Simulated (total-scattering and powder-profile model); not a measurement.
# How far must one measure? G(r) of CaTiO₃ and the range of Q

CaTiO₃, orthorhombic, space group Imma (No. 74); a = 5.429 Å, b = 7.614 Å and c = 5.445 Å (computed by DFT). G(r) was computed from the structure for X-rays, with the data cut at Q = 12 and 30 Å⁻¹.

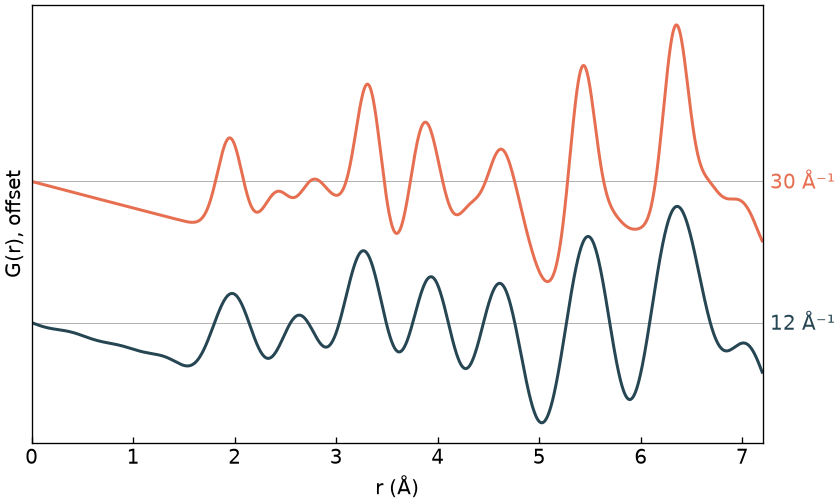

Two distances can be told apart only if they differ by about π/Q_max, which is 0.26 Å at 12 Å⁻¹ and 0.10 Å at 30 Å⁻¹. Thermal motion sets another limit: the pairs at the first distance alone give a peak about 0.29 Å wide, however far the data go. The cut also leaves ripples around every peak, with a period of about 2π/Q_max, 0.52 Å in the lowest curve. They are no distances, though they look like small peaks. The run says nothing on whether this crystal structure is the stable one.
